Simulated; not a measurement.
Fermi surface of GdFeNi4 (Amm2) from first principles.

```
CELL_PARAMETERS angstrom
3.95267 0.00000 0.00000
0.00000 2.47647 4.25624
0.00000 -2.47647 4.25624
ATOMIC_POSITIONS crystal
Gd 0.00000 0.00022 0.00022
Fe 0.00000 0.66656 0.66656
Ni 0.00000 0.33354 0.33354
Ni 0.50000 0.49990 0.49990
Ni 0.50000 0.00055 0.49986
Ni 0.50000 0.49986 0.00055
```

Computed with DFT LDA, scalar-relativistic, plane waves, PAW; levels and slopes on a dense k mesh at the converged density. Collinear spin polarisation. k mesh for the levels: 20×18×18. The geometry was not relaxed (residual pressure −12 GPa). Sheets, masses and frequencies are those of this strained cell. The cell comes from a database of computed structures, not from a measurement.

Six bands cross the Fermi level; this is a three-dimensional metal. The density of states at the Fermi level is 7.7 states/eV per primitive cell. The intraband plasma frequencies along the cartesian axes x, y and z of the cell as given are 3.4, 2.8 and 2.9 eV.

Spin-up band 51: one hole pocket centred at Γ (1.8 % of the zone); mean Fermi speed 4.7 × 10⁵ m/s.
Spin-up band 52: two electron pockets centred at Σ₀ (each 7.3 % of the zone) and an open sheet between a empty part that runs through the repeated zones in all directions and a filled one that does so in two; mean Fermi speed 4.5 × 10⁵ m/s; weight Ni (75 %), Fe (13 %) and Gd (12 %).
Spin-down band 53: one hole pocket centred at Γ (0.31 % of the zone), only 40 meV deep; mean Fermi speed 1.2 × 10⁵ m/s.
Spin-down band 54: one hole pocket centred at Γ (1.5 % of the zone); weight Fe (49 %) and Ni (46 %).
Spin-down band 55: one hole pocket centred at Z (2.3 % of the zone) and an open sheet between a filled part that runs through the repeated zones in all directions and an empty one that does so in two.
Spin-down band 56: one electron pocket centred at Y (0.27 % of the zone), only 40 meV deep, two electron pockets centred at S (each 0.27 % of the zone), only 40 meV deep, four electron pockets on the R–Z line (each 0.20 % of the zone), only 40 meV deep, two electron pockets on the Z–T line, no more than about three mesh steps wide (each 0.13 % of the zone), only 40 meV deep and further, smaller pockets; mean Fermi speed 0.78 × 10⁵ m/s; weight Ni (54 %) and Fe (41 %).
A pocket cut by a face of the zone is counted once with the part on the opposite face.
Weights are shares of the states' density in the atoms' Voronoi cells.
The shape of the surface of spin-up band 52, spin-down band 55 and spin-down band 56 changes its kind within 0.03 eV of this level, so small parts may appear, vanish, join or separate.

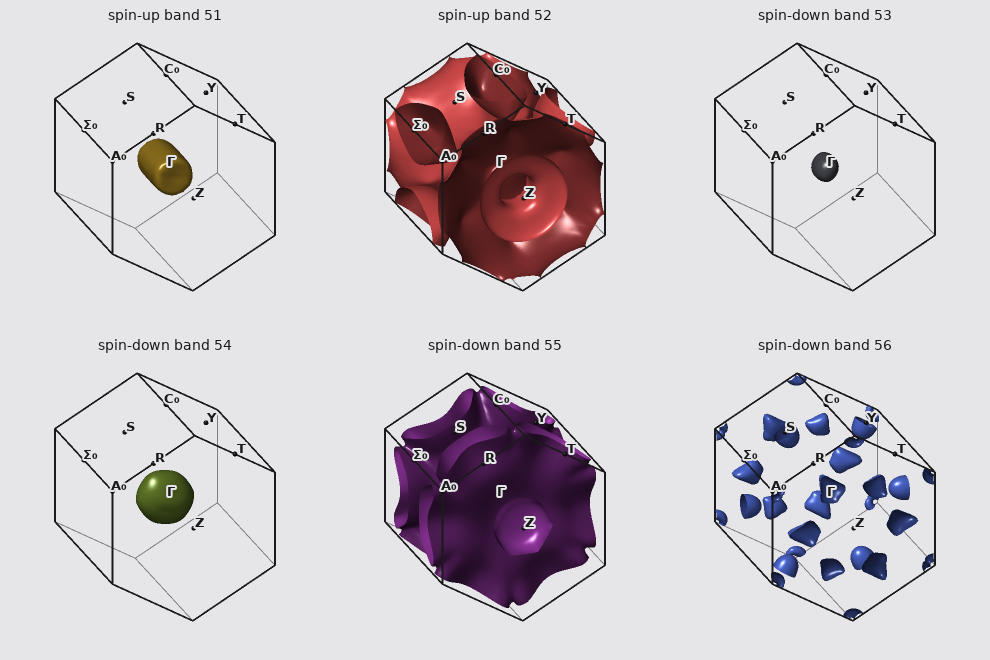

Each panel holds one band. The brighter face of a sheet looks towards empty states.

The f electrons are treated as band states by a semilocal functional, which places them too near the Fermi level in most such compounds. The run ends with a net moment of 3.3 μB a cell, the order reached from its starting moments, not necessarily the lowest. Spin-orbit coupling is left out; with Gd it can split, shift or remove sheets. Necks and pockets thinner than about two mesh steps aren't resolved, so separate pockets may in truth be joined.

Cost: 32 min on 2 threads of Arm Neoverse N1 (shared host), peak memory 3.8 GiB.
